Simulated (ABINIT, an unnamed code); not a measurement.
# AlOCl (Pmmn): G0W0 with ABINIT, start to end

Wanted: ground state, empty states, screening and self-energy for AlOCl (Pmmn).

Method: PBEsol and many-body steps on it, plane waves, in ABINIT 10.8.3.

### Step 1. The starting structure

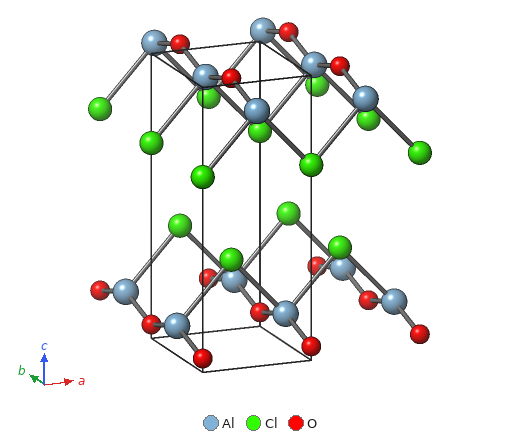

The cell as given, slightly off an axis (aluminium light blue, chlorine green, oxygen red). 2×2×1 cells are drawn. Some periodic images of atoms are drawn too.

The cell and positions are those that the Materials Project relaxed with its own functionals (PBE, PBE+U or r2SCAN), kept fixed.

### Step 2. Ground state

This step: ABINIT 10.8.3; DFT, PBEsol, plane waves, norm-conserving pseudopotentials.

The ground-state density comes first.

File run.abi:

```
acell 3*1.0 Angstrom
rprim 
  3.141440150000 0.000000000000 0.000000000000
  0.000000000000 3.619023340000 0.000000000000
  0.000000000000 0.000000000000 7.925986600000
ntypat 3
znucl 13 17 8
natom 6
typat 1 1 2 2 3 3
xred 
  0.500000000000 0.000000000000 0.896373420000
  0.000000000000 0.500000000000 0.103626580000
  0.000000000000 0.000000000000 0.685550880000
  0.500000000000 0.500000000000 0.314449120000
  0.500000000000 0.500000000000 0.951388750000
  0.000000000000 0.000000000000 0.048611250000
pp_dirpath "pseudos"
pseudos "Al.upf, Cl.upf, O.upf"
ecut 36
ngkpt 6 6 4
nshiftk 1
shiftk 0 0 0
kptopt 1
chksymbreak 0
nband 23
occopt 1
tolvrs 1e-10
nstep 60
prtwf 0
optforces 0
optstress 0
indata_prefix "in"
outdata_prefix "out"
tmpdata_prefix "tmp"
```

Command:

```
> OMP_NUM_THREADS=1 mpirun -n 4 abinit run.abi > log
```

Numbers of over 12 decimals in the logs are rounded to 6 here.

Output:

```text
.Version 10.8.3 of ABINIT. v10.8.2 released Aug 2026.

 Symmetries : space group Pm m n (# 59); Bravais oP (primitive ortho.)
================================================================================
 Values of the parameters that define the memory need of the present run
     intxc =       0    ionmov =       0      iscf =       7    lmnmax =       6
     lnmax =       6     mgfft =      90  mpssoang =       3    mqgrid =    4046
     natom =       6  nloc_mem =       1    nspden =       1   nspinor =       1
    nsppol =       1      nsym =       8    n1xccc =    2501    ntypat =       3
    occopt =       1   xclevel =       2
-    mband =          23        mffmem =           1         mkmem =          12
       mpw =        6308          nfft =      129600          nkpt =          48
================================================================================
  Rough estimation (10% accuracy) of disk space for files :
================================================================================

--------------------------------------------------------------------------------
------------- Echo of variables that govern the present computation ------------
--------------------------------------------------------------------------------
 -outvars: echo values of preprocessed input variables --------
            acell      1.8897261259E+00  1.8897261259E+00  1.8897261259E+00 Bohr

      chksymbreak           0
             ecut      3.60000000E+01 Hartree
-          fftalg         312

              ixc     -116133
              kpt      0.00000000E+00  0.00000000E+00  0.00000000E+00
                       1.66666667E-01  0.00000000E+00  0.00000000E+00
                       3.33333333E-01  0.00000000E+00  0.00000000E+00
                       5.00000000E-01  0.00000000E+00  0.00000000E+00
                       0.00000000E+00  1.66666667E-01  0.00000000E+00
                       1.66666667E-01  1.66666667E-01  0.00000000E+00
                       3.33333333E-01  1.66666667E-01  0.00000000E+00
                       5.00000000E-01  1.66666667E-01  0.00000000E+00
                       0.00000000E+00  3.33333333E-01  0.00000000E+00
   [... 37 further rows ...]
                       3.33333333E-01  5.00000000E-01  5.00000000E-01
                       5.00000000E-01  5.00000000E-01  5.00000000E-01
         kptrlatt        6    0    0      0    6    0      0    0    4
          kptrlen      3.56187691E+01
P           mkmem          12
            natom           6
            nband          23
            ngfft          36      40      90
             nkpt          48
            nstep          60
             nsym           8
           ntypat           3
              occ      2.000000  2.000000  2.000000  2.000000  2.000000  2.000000
                       2.000000  2.000000  2.000000  2.000000  2.000000  2.000000
                       2.000000  2.000000  2.000000  2.000000  0.000000  0.000000
                       0.000000  0.000000  0.000000  0.000000  0.000000
        optforces           0
        optstress           0
            prtwf           0
            rprim      3.1414401500E+00  0.0000000000E+00  0.0000000000E+00
[...]
spgroup          59

           tolvrs      1.00000000E-10

             xred      5.0000000000E-01  0.0000000000E+00  8.9637342000E-01
[...]
znucl       13.00000   17.00000    8.00000

================================================================================

 chkinp: Checking input parameters for consistency.

================================================================================
== DATASET  1 ==================================================================
-   mpi_nproc: 4, omp_nthreads: 1 (-1 if OMP is not activated)

--- !DatasetInfo
iteration_state: {dtset: 1, }
dimensions: {natom: 6, nkpt: 48, mband: 23, nsppol: 1, nspinor: 1, nspden: 1, mpw: 6308, }
cutoff_energies: {ecut:  36.0, pawecutdg:  -1.0, }
electrons: {nelect:   3.20000000E+01, charge:   0.00000000E+00, occopt:   1.00000000E+00, tsmear:   1.00000000E-02, }

 Real(R)+Recip(G) space primitive vectors, cartesian coordinates (Bohr,Bohr^-1):
 R(1)=  5.9364615  0.0000000  0.0000000  G(1)=  0.1684505  0.0000000  0.0000000
 R(2)=  0.0000000  6.8389630  0.0000000  G(2)=  0.0000000  0.1462210  0.0000000
 R(3)=  0.0000000  0.0000000 14.9779440  G(3)=  0.0000000  0.0000000  0.0667648
 Unit cell volume ucvol=  6.0809315E+02 bohr^3
 Angles (23,13,12)=  9.00000000E+01  9.00000000E+01  9.00000000E+01 degrees

 getcut: wavevector=  0.0000  0.0000  0.0000  ngfft=  36  40  90
         ecut(hartree)=     36.000   => boxcut(ratio)=   2.16548

--- Pseudopotential description ------------------------------------------------
- Al Generated using ONCVPSP code by D. R. Hamann
- 13.00000   3.00000  180301                  znucl, zion, pspdat
12 -116133 2 -1 1876                          pspcod,pspxc,lmax,lloc,mmax
     nproj     2     2     2
  pspatm : epsatm=    0.68509285
         --- l  ekb(1:nproj) -->
[...]
pspatm: atomic psp has been read  and splines computed

- Cl Generated using ONCVPSP code by D. R. Hamann
- 17.00000   7.00000  180301                  znucl, zion, pspdat
12 -116133 2 -1 1028                          pspcod,pspxc,lmax,lloc,mmax
     nproj     2     2     2
  pspatm : epsatm=    8.95520293
         --- l  ekb(1:nproj) -->
[...]
pspatm: atomic psp has been read  and splines computed

- O Generated using ONCVPSP code by D. R. Hamann
-  8.00000   6.00000  180301                  znucl, zion, pspdat
12 -116133 2 -1 936                           pspcod,pspxc,lmax,lloc,mmax
     nproj     2     2     1
  pspatm : epsatm=    6.22910120
         --- l  ekb(1:nproj) -->
[...]
2   -1.335834
 pspatm: atomic psp has been read  and splines computed

   1.01564141E+03                                ecore*ucvol(ha*bohr**3)
--------------------------------------------------------------------------------

_setup2: Arith. and geom. avg. npw (full set) are    6273.021    6272.999

================================================================================

--- !BeginCycle
iteration_state: {dtset: 1, }
solver: {iscf: 7, nstep: 60, nline: 4, wfoptalg: 0, }
tolerances: {tolvrs: 1.00E-10, }

     iter   Etot(hartree)      deltaE(h)  residm     vres2
 ETOT  1  -70.400083308187    -7.040E+01 5.280E-02 1.946E+03
 ETOT  2  -70.464521267071    -6.444E-02 3.814E-02 6.473E+02
 ETOT  3  -70.688033164668    -2.235E-01 1.057E-02 1.902E+02
 ETOT  4  -70.694533782673    -6.501E-03 2.098E-03 4.032E+01
 ETOT  5  -70.695368503945    -8.347E-04 1.717E-03 2.210E+00
 ETOT  6  -70.695414969620    -4.647E-05 9.462E-04 1.181E-01
 ETOT  7  -70.695418355756    -3.386E-06 1.032E-03 3.045E-03
 ETOT  8  -70.695418508562    -1.528E-07 5.093E-04 4.077E-04
 ETOT  9  -70.695418522024    -1.346E-08 7.204E-04 1.642E-05
 ETOT 10  -70.695418522653    -6.295E-10 4.071E-04 1.206E-07
 ETOT 11  -70.695418522673    -1.967E-11 6.140E-04 7.062E-09
 ETOT 12  -70.695418522675    -1.421E-12 3.317E-04 5.571E-10
 ETOT 13  -70.695418522675    -4.121E-13 4.812E-04 2.141E-11

 At SCF step   13       vres2   =  2.14E-11 < tolvrs=  1.00E-10 =>converged.

--- !ResultsGS
iteration_state: {dtset: 1, }
comment   : Summary of ground state results
lattice_vectors:
- [  5.9364615,   0.0000000,   0.0000000, ]
- [  0.0000000,   6.8389630,   0.0000000, ]
- [  0.0000000,   0.0000000,  14.9779440, ]
lattice_lengths: [   5.93646,    6.83896,   14.97794, ]
lattice_angles: [ 90.000,  90.000,  90.000, ] # degrees, (23, 13, 12)
lattice_volume:   6.0809315E+02
convergence: {deltae: -4.121E-13, res2:  2.141E-11, residm:  4.812E-04, diffor:  0.000E+00, }
etotal    :  -7.06954185E+01
entropy   :   0.00000000E+00
fermie    :   8.06201991E-02
cartesian_stress_tensor: null
pressure_GPa: null
xred      :
- [  5.0000E-01,   0.0000E+00,   8.9637E-01, Al]
- [  0.0000E+00,   5.0000E-01,   1.0363E-01, Al]
- [  0.0000E+00,   0.0000E+00,   6.8555E-01, Cl]
- [  5.0000E-01,   5.0000E-01,   3.1445E-01, Cl]
- [  5.0000E-01,   5.0000E-01,   9.5139E-01,  O]
- [  0.0000E+00,   0.0000E+00,   4.8611E-02,  O]
cartesian_forces: null
force_length_stats: {min: null, max: null, mean: null, }

 Integrated electronic density in atomic spheres:
 ------------------------------------------------
 Atom  Sphere_radius  Integrated_density
[...]
================================================================================

 ----iterations are completed or convergence reached----

 Mean square residual over all n,k,spin=   13.437E-07; max=  48.118E-05
 reduced coordinates (array xred) for    6 atoms
[...]
0.000000000000      0.500000000000      0.103626580000
       0.000000000000      0.000000000000      0.685550880000
       0.500000000000      0.500000000000      0.314449120000
       0.500000000000      0.500000000000      0.951388750000
       0.000000000000      0.000000000000      0.048611250000
 rms dE/dt=  0.0000E+00; max dE/dt=  0.0000E+00; dE/dt below (all hartree)
    1       0.000000000000      0.000000000000      0.000000000000
    2       0.000000000000      0.000000000000      0.000000000000
    3       0.000000000000      0.000000000000      0.000000000000
    4       0.000000000000      0.000000000000      0.000000000000
    5       0.000000000000      0.000000000000      0.000000000000
    6       0.000000000000      0.000000000000      0.000000000000

 cartesian coordinates (angstrom) at end:
    1      1.570720     0.000000     7.104644
    2      0.000000     1.809512     0.821343
    3      0.000000     0.000000     5.433667
    4      1.570720     1.809512     2.492320
    5      1.570720     1.809512     7.540694
    6      0.000000     0.000000     0.385292
 length scales=  1.889726125908  1.889726125908  1.889726125908 bohr
              =  1.000000000000  1.000000000000  1.000000000000 angstroms
 prteigrs : about to open file out_EIG
 Fermi (or HOMO) energy (hartree) =   0.08062   Average Vxc (hartree)=  -0.35516
 Eigenvalues (hartree) for nkpt=  48  k points:
 kpt#   1, nband= 23, wtk=  0.00694, kpt=  0.0000  0.0000  0.0000 (reduced coord)
  -0.61729   -0.51677   -0.42788   -0.42698   -0.13816   -0.09971   -0.06507   -0.03646
  -0.00621    0.00676    0.04849    0.05994    0.06520    0.06900    0.06966    0.07207
   0.29192    0.33445    0.36695    0.40153    0.43775    0.44548    0.47694
 prteigrs : prtvol=0 or 1, do not print more k-points.

--- !EnergyTerms
iteration_state     : {dtset: 1, }
comment             : Components of total free energy in Hartree
kinetic             :  3.56834214783017E+01
hartree             :  2.52078271209756E+01
xc                  : -1.95716181682981E+01
Ewald energy        : -4.30362718587916E+01
psp_core            :  1.67020695729258E+00
local_psp           : -7.05068147041529E+01
non_local_psp       : -1.42169348002113E-01
total_energy        : -7.06954185226749E+01
total_energy_eV     : -1.92372033924179E+03
band_energy         : -4.24231559428623E+00

== END DATASET(S) ==============================================================
================================================================================

 -outvars: echo values of variables after computation  --------
           etotal     -7.0695418523E+01
            nband          23
             nkpt          48
          spgroup          59
 [... the other variables as echoed above ...]

 Calculation completed.
```

The job ended after 92 s (4 MPI ranks of Arm Neoverse V1, shared host; peak memory 0.49 GiB; 6.1 min of CPU time).

This step gave:

```
total energy               : -1923.7203 eV
gap                        : 5.750 eV
k of the valence top       : 0.5, 0, 0
k of the conduction bottom : 0, 0, 0
least direct gap           : 5.982 eV
```

The gap is indirect, with the least direct gap 0.23 eV higher.

[end of part 1 of 3]

[Paths, hosts, dates, memory and timing lines, banners, echoed tables and standing remarks are left out of the program output.]

[Logs are printed without paths, hosts, clocks, repeated set-up lines and the standing remarks that a program may print on its own settings, such as how far it seeks lower states.]

[Runs of the session that timed out or met a known fault of the program may be left out.]

[Hosts, paths, dates, database ids (printed as entryN), source tags and the programs' standing remarks are cut or masked in the printed files.]

[G0W0 gaps are taken among the corrected bands and points alone; a level outside them can change the order at an edge.]

[Where the unnamed code stands beside ABINIT at settings called matched, ABINIT's density can come from a denser mesh and the files from another edition; pairs whose starting gaps differed by over 0.03 eV were left out, so agreement reads better than it is.]
